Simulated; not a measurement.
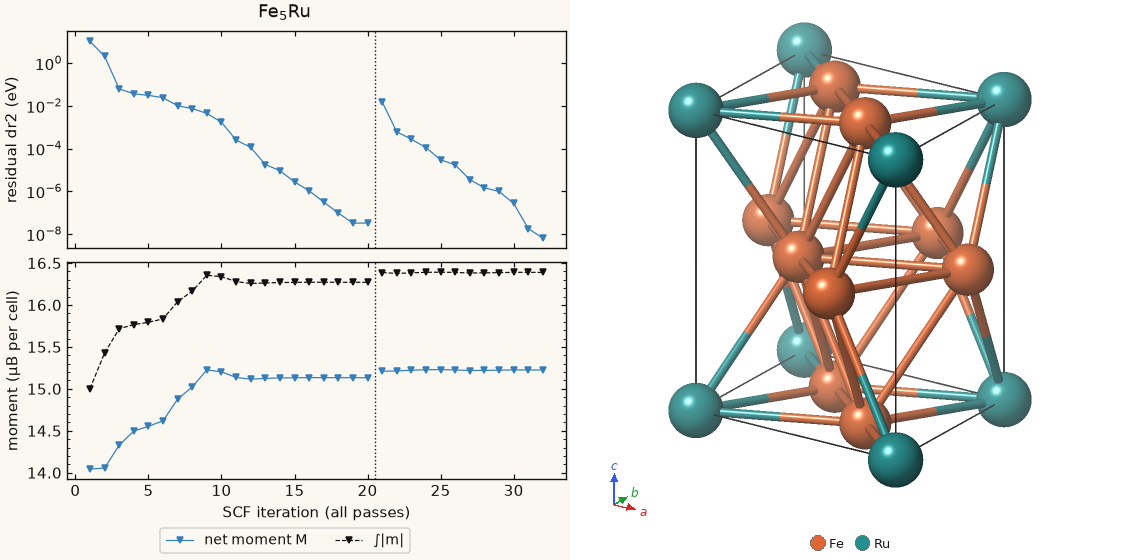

Beside the plot: the structure in its conventional cell.

The plot shows the SCF iterations of a calculation: density residual dr2, magnetic moments. Each stretch between dotted lines is the SCF of one geometry step of a relaxation. dr2 is the charge part; the magnetisation has a residual of its own.

The run: Fe5Ru (P-62m, 6 atoms in the cell), by DFT r2SCAN, scalar-relativistic, plane waves, PAW; cutoff 500 eV, 8×12×12 k-mesh, Gaussian smearing of 0.1 eV, collinear spins.

**Did the calculation converge?**

It was still iterating, at step 32, when the time limit ended it. There are 2 passes, of 20 and 12 iterations. In pass 2, the residual is still falling at the last step (down to 6 × 10⁻⁹).

**How do the moments develop?**

The net moment goes from 14.0 to 15.2 μB per cell, though in an unconverged run this needn't be final.

The r2SCAN cell relaxation behind this (6 atoms in its input) was stopped at its time limit after 5.3 min of wall time on one thread of Intel Xeon 6975P-C (Granite Rapids), with a peak memory of 1.2 GiB. The host was shared, so the time is rough. The program was a development build.
